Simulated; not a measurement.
# Structure of TlCl

TlCl (space group Cmcm, No. 63), a = 4.104 Å, b = 11.592 Å and c = 4.557 Å. The picture shows the structure after relaxing cell and atoms with LDA.

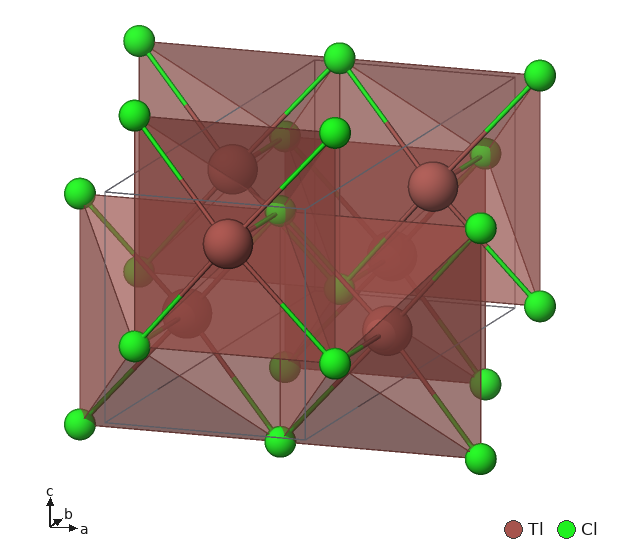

The Tl atoms sit inside the shaded polyhedra. Thin lines mark the conventional cell. Atoms beyond the cell are drawn where they complete the neighbours of those inside.

Around each Tl lie five Cl, at the corners of a distorted square pyramid, one at 2.90 Å and four at 3.09 Å. The TlCl₅ square pyramids share edges and corners with one another. Each Cl is bound to five Tl. The bonds drawn link the atoms into layers; none run from one layer to the next.

With 4 formula units in a cell of 216.8 Å³ the density is 7.35 g/cm³. TlCl normally takes another structure (Pm3̄m).

Cost of the run (cell relaxation, LDA, TlCl, 4 atoms, k-mesh 6×6×6, cutoff 420 eV): 13 s of wall time on 4 threads of Arm Neoverse V2, shared host.
